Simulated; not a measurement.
# SiH₄+ (quartet): correlated methods under varied settings

Aim: run SiH₄+ (quartet) at one geometry under a spread of methods and options, and see what each costs and gives.

Program: an electronic-structure code, Gaussian basis. Level of theory: the settings change from run to run. These are calculated values, not measurements.

26 further runs of the same task are left out: 10 that didn't finish, 16 set aside as unsound or not needed.

### Step 1. What is computed

The geometry is a PBE0/def2-TZVP stationary point (not a proven minimum) of the parent state, kept for this charge and spin.

5 atoms, charge 1, spin multiplicity 4.

Atoms are counted from 1 here; the program's logs count them from 0.

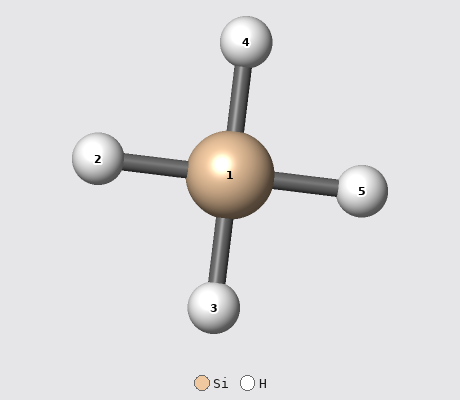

The structure; silicon light orange, hydrogen white; atoms are numbered from 1 in the order of the file.

### Step 2. HF/6-31G

in.yaml reads:

```yaml
crystal:
  periodic: [false, false, false]
  atoms:
    - {symbol: Si, position_ang: [0.000000, 0.000000, 0.000000]}
    - {symbol: H, position_ang: [-0.011525, 1.085107, 1.077576]}
    - {symbol: H, position_ang: [-0.016497, -1.077632, 1.084987]}
    - {symbol: H, position_ang: [0.016497, 1.077632, -1.084987]}
    - {symbol: H, position_ang: [0.011525, -1.085107, -1.077576]}
basis:
  gaussian: {orbitals: 6-31G}
total_charge: 1
magnetization: {spin_polarized: true, initial_magnetization: 3}
hamiltonian: {xc: hf, pseudopotentials: {relativity: none}}
output: {forces: true, orbitals: {seedname: orbitals}}
```

Started as:

```
$ dft run in.yaml --threads 1 --pin off --events-out ev --progress --plain --max-ram 2393MiB
```

The log of the run:

```text
Functional definition: HF
  name "HF"
  cite "Fock, Z. Phys. 61, 126 (1930) doi:10.1007/BF01340294"
  parent pbe
  exchange = exact_x
  correlation = 0
268 factors; integrals over basis functions are off by at most 2.0e-4 eV
mean field evaluation 1: about -7905.9549 eV, gradient 8.2e0 eV
mean field evaluation 2: about -7905.9618 eV, gradient 8.2e0 eV
mean field evaluation 4: about -7906.9143 eV, gradient 1.0e0 eV
mean field evaluation 8: about -7906.9475 eV, gradient 3.8e-3 eV
mean field evaluation 16: about -7906.9478 eV, gradient 9.2e-5 eV
mean field -7906.94748778 eV, -290.5749606545 hartree, gradient 8.6e-6 eV, S^2 3.753173; 1 other end points of the search recorded, 0 dependent functions left out
the calculation of the forces begins
reference -7906.94748778 eV, -290.5749606545 hartree; 10, 7 occupied and 11, 14 virtual orbitals, 268 factors
Total energy: -7906.94748778 eV, -290.5749606545 hartree
Atom 0 at     0.000000     0.000000     0.000000 Å, force     0.000000    -0.000000     0.000000 eV/Å
Atom 1 at    -0.011525     1.085107     1.077576 Å, force    -0.028915     2.722464     2.703569 eV/Å
Atom 2 at    -0.016497    -1.077632     1.084987 Å, force     0.008222     0.537084    -0.540750 eV/Å
Atom 3 at     0.016497     1.077632    -1.084987 Å, force    -0.008222    -0.537084     0.540750 eV/Å
Atom 4 at     0.011525    -1.085107    -1.077576 Å, force     0.028915    -2.722464    -2.703569 eV/Å
Dipole moment:    -0.000000    -0.000000    -0.000000 e Å
```

Wall time 0.15 s (1 thread of Arm Neoverse V2, shared host).

From the report: ⟨S²⟩ of the determinant 3.753 (pure quartet: 3.75).

### Step 3. CISD/6-31G

in.yaml, as its differences from that of step 2:

```diff
@@ -11,4 +11,4 @@
 total_charge: 1
-magnetization: {spin_polarized: true, initial_magnetization: 3}
-hamiltonian: {xc: hf, pseudopotentials: {relativity: none}}
-output: {forces: true, orbitals: {seedname: orbitals}}
+magnetization: {spin_polarized: false, initial_magnetization: 3}
+correlation: {active_space: {ras: {orbitals: [2, 3, 11], electrons: 7, max_holes: 2, max_particles: 2}, fixed_orbitals: true}}
+accuracy: high
```

Launched as before.

The log of the run:

```text
Functional definition: HF
  name "HF"
  cite "Fock, Z. Phys. 61, 126 (1930) doi:10.1007/BF01340294"
  parent pbe
  exchange = exact_x
  correlation = 0
474 factors; integrals over basis functions are off by at most 2.8e-9 eV
mean field evaluation 1: about -7905.8162 eV, gradient 9.1e0 eV
mean field evaluation 2: about -7905.8228 eV, gradient 9.1e0 eV
mean field evaluation 4: about -7906.8846 eV, gradient 9.7e-1 eV
mean field evaluation 8: about -7906.9035 eV, gradient 3.5e-6 eV
mean field evaluation 16: about -7906.9035 eV, gradient 6.6e-3 eV
mean field -7906.90348413 eV, -290.5733435501 hartree, gradient 9.1e-8 eV, S^2 3.750000; 3 other end points of the search recorded, 0 dependent functions left out
reference -7906.90348413 eV, -290.5733435501 hartree; 10, 7 occupied and 11, 14 virtual orbitals, 474 factors
state -7908.56877818 eV, -290.6345419776 hartree
Total energy: -7908.56877818 eV, -290.6345419776 hartree
```

It took 0.75 s on 1 thread of Arm Neoverse V2, shared host.

From the report: 973 determinants.

### Step 4. BCCD(T) on ROHF/def2-SVP

in.yaml, as its differences from that of step 3:

```diff
@@ -9,6 +9,5 @@
 basis:
-  gaussian: {orbitals: 6-31G}
+  gaussian: {orbitals: def2-SVP}
 total_charge: 1
 magnetization: {spin_polarized: false, initial_magnetization: 3}
-correlation: {active_space: {ras: {orbitals: [2, 3, 11], electrons: 7, max_holes: 2, max_particles: 2}, fixed_orbitals: true}}
-accuracy: high
+correlation: {method: bccd_t, electrons: all}
```

Same command.

The log of the run:

```text
Functional definition: HF
  name "HF"
  cite "Fock, Z. Phys. 61, 126 (1930) doi:10.1007/BF01340294"
  parent pbe
  exchange = exact_x
  correlation = 0
374 factors; integrals over basis functions are off by at most 1.2e-3 eV
mean field evaluation 1: about -7905.2686 eV, gradient 9.7e0 eV
mean field evaluation 2: about -7905.2690 eV, gradient 9.7e0 eV
mean field evaluation 4: about -7906.3789 eV, gradient 1.0e0 eV
mean field evaluation 8: about -7906.3999 eV, gradient 3.7e-4 eV
mean field evaluation 16: about -7903.2363 eV, gradient 1.8e1 eV
mean field evaluation 32: about -7906.3999 eV, gradient 2.3e-2 eV
mean field -7906.39994088 eV, -290.5548386768 hartree, gradient 2.1e-6 eV, S^2 3.750000; 3 other end points of the search recorded, 0 dependent functions left out
reference -7906.39994088 eV, -290.5548386768 hartree; 10, 7 occupied and 28, 31 virtual orbitals, 374 factors
second order -2.52130296 eV of doubles, -0.04606121 eV of singles
cycle   1  -3.04091155 eV  change   -4.7e-1 eV  update   5.9e-2
cycle   2  -3.25118236 eV  change   -2.1e-1 eV  update   2.7e-2
cycle   3  -3.26284118 eV  change   -1.2e-2 eV  update   1.0e-2
cycle   4  -3.26273403 eV  change    1.1e-4 eV  update   3.6e-3
cycle   5  -3.26223772 eV  change    5.0e-4 eV  update   1.6e-3
cycle   6  -3.26211265 eV  change    1.3e-4 eV  update   5.5e-4
cycle   7  -3.26242510 eV  change   -3.1e-4 eV  update   1.7e-4
cycle   8  -3.26240294 eV  change    2.2e-5 eV  update   5.9e-5
cycle   9  -3.26238621 eV  change    1.7e-5 eV  update   1.7e-5
perturbative correction -0.08343878 eV, -0.0030663188 hartree
Total energy: -7909.74576587 eV, -290.6777954775 hartree
```

It took 1 s on 1 thread of Arm Neoverse V2, shared host.

From the report: correlation -3.3458 eV; largest double amplitude 0.07.

### Step 5. MP2 on UHF/6-31++G**

in.yaml, as its differences from that of step 4:

```diff
@@ -9,5 +9,6 @@
 basis:
-  gaussian: {orbitals: def2-SVP}
+  gaussian: {orbitals: "6-31++G**"}
 total_charge: 1
-magnetization: {spin_polarized: false, initial_magnetization: 3}
-correlation: {method: bccd_t, electrons: all}
+magnetization: {spin_polarized: true, initial_magnetization: 3}
+correlation: {method: mp2, electrons: valence}
+accuracy: high
```

The command is unchanged.

The log of the run:

```text
Functional definition: HF
  name "HF"
  cite "Fock, Z. Phys. 61, 126 (1930) doi:10.1007/BF01340294"
  parent pbe
  exchange = exact_x
  correlation = 0
957 factors; integrals over basis functions are off by at most 3.7e-9 eV
mean field evaluation 1: about -7907.3191 eV, gradient 9.2e0 eV
mean field evaluation 2: about -7907.3500 eV, gradient 9.2e0 eV
mean field evaluation 4: about -7908.4271 eV, gradient 1.2e0 eV
mean field evaluation 8: about -7908.4679 eV, gradient 5.6e-2 eV
mean field evaluation 16: about -7906.3016 eV, gradient 9.8e0 eV
mean field -7908.46799052 eV, -290.6308380993 hartree, gradient 2.5e-8 eV, S^2 3.753811; 3 other end points of the search recorded, 0 dependent functions left out
5 core orbitals not correlated: weight in the atoms' cores, before any rotation towards them, 1.000 or more for the frozen orbitals, at most 0.000 for the correlated occupied ones
reference -7908.46799052 eV, -290.6308380993 hartree; 5, 2 occupied and 37, 40 virtual orbitals, 957 factors
second order -2.10394471 eV of doubles, -0.00000000 eV of singles
Total energy: -7910.57193522 eV, -290.7081566412 hartree
```

Wall time 0.48 s (1 thread of Arm Neoverse V2, shared host).

From the report: ⟨S²⟩ of the determinant 3.754 (pure quartet: 3.75).

### Step 6. MRCISD+Q(relaxed)(7,5)/STO-3G

in.yaml, as its differences from that of step 5:

```diff
@@ -9,6 +9,6 @@
 basis:
-  gaussian: {orbitals: "6-31++G**"}
+  gaussian: {orbitals: STO-3G}
 total_charge: 1
-magnetization: {spin_polarized: true, initial_magnetization: 3}
-correlation: {method: mp2, electrons: valence}
+magnetization: {spin_polarized: false, initial_magnetization: 3}
+correlation: {method: fic_mrcisd_q_relaxed, electrons: outside_noble_gas, active_space: {window: {electrons: 7, orbitals: 5}}}
 accuracy: high
```

Same command.

The log of the run:

```text
Functional definition: HF
  name "HF"
  cite "Fock, Z. Phys. 61, 126 (1930) doi:10.1007/BF01340294"
  parent pbe
  exchange = exact_x
  correlation = 0
204 factors; integrals over basis functions are off by at most 8.4e-9 eV
mean field evaluation 1: about -7817.1163 eV, gradient 7.3e0 eV
mean field evaluation 2: about -7817.1348 eV, gradient 7.2e0 eV
mean field evaluation 4: about -7818.0323 eV, gradient 6.6e-1 eV
mean field evaluation 8: about -7818.0411 eV, gradient 5.5e-6 eV
mean field evaluation 16: about -7818.0411 eV, gradient 3.9e-2 eV
mean field -7818.04114218 eV, -287.3077127167 hartree, gradient 5.1e-8 eV, S^2 3.750000; 3 other end points of the search recorded, 0 dependent functions left out
reference -7818.04114218 eV, -287.3077127167 hartree; 10, 7 occupied and 3, 6 virtual orbitals, 204 factors
state -7818.04114218 eV, -287.3077127167 hartree
contracted CI cycle   1: correlation 0.00000000 eV, 0.0000000000 hartree, residual 6.49e0 eV
contracted CI cycle   2: correlation -1.36220609 eV, -0.0500601506 hartree, residual 1.46e0 eV
contracted CI cycle   3: correlation -1.42606602 eV, -0.0524069597 hartree, residual 4.74e-1 eV
contracted CI cycle   4: correlation -1.43353618 eV, -0.0526814828 hartree, residual 1.11e-1 eV
contracted CI cycle   5: correlation -1.43390824 eV, -0.0526951561 hartree, residual 3.26e-2 eV
contracted CI cycle   6: correlation -1.43395074 eV, -0.0526967178 hartree, residual 8.44e-3 eV
contracted CI cycle   7: correlation -1.43395355 eV, -0.0526968211 hartree, residual 1.56e-3 eV
contracted CI cycle   8: correlation -1.43395363 eV, -0.0526968239 hartree, residual 2.47e-4 eV
contracted CI cycle   9: correlation -1.43395363 eV, -0.0526968240 hartree, residual 8.27e-5 eV
contracted CI cycle  10: correlation -1.43395363 eV, -0.0526968240 hartree, residual 2.19e-5 eV
contracted CI cycle  11: correlation -1.43395363 eV, -0.0526968240 hartree, residual 6.64e-6 eV
contracted CI cycle  12: correlation -1.43395363 eV, -0.0526968240 hartree, residual 1.16e-6 eV
state -7818.04114218 eV, -287.3077127167 hartree; corrected -7819.55518423 eV, -287.3633527356 hartree
state -7818.04114069 eV, -287.3077126617 hartree
contracted CI cycle   1: correlation 0.00000000 eV, 0.0000000000 hartree, residual 6.49e0 eV
contracted CI cycle   2: correlation -1.36220633 eV, -0.0500601594 hartree, residual 1.46e0 eV
contracted CI cycle   3: correlation -1.42606629 eV, -0.0524069697 hartree, residual 4.74e-1 eV
contracted CI cycle   4: correlation -1.43353645 eV, -0.0526814929 hartree, residual 1.11e-1 eV
contracted CI cycle   5: correlation -1.43390852 eV, -0.0526951661 hartree, residual 3.26e-2 eV
contracted CI cycle   6: correlation -1.43395102 eV, -0.0526967279 hartree, residual 8.44e-3 eV
contracted CI cycle   7: correlation -1.43395383 eV, -0.0526968312 hartree, residual 1.56e-3 eV
contracted CI cycle   8: correlation -1.43395390 eV, -0.0526968340 hartree, residual 2.47e-4 eV
contracted CI cycle   9: correlation -1.43395391 eV, -0.0526968341 hartree, residual 8.27e-5 eV
contracted CI cycle  10: correlation -1.43395391 eV, -0.0526968341 hartree, residual 2.19e-5 eV
contracted CI cycle  11: correlation -1.43395391 eV, -0.0526968341 hartree, residual 6.64e-6 eV
contracted CI cycle  12: correlation -1.43395391 eV, -0.0526968341 hartree, residual 1.16e-6 eV
state -7818.04114069 eV, -287.3077126617 hartree; corrected -7819.55518305 eV, -287.3633526921 hartree
state -7818.04114218 eV, -287.3077127167 hartree; corrected -7819.55518423 eV, -287.3633527356 hartree
Total energy: -7819.55518423 eV, -287.3633527356 hartree
```

Wall time 0.42 s (1 thread of Arm Neoverse V2, shared host).

From the report: 2 determinants; active occupations 2.00, 2.00, 1.00, 1.00, 1.00.

[end of part 1 of 2]
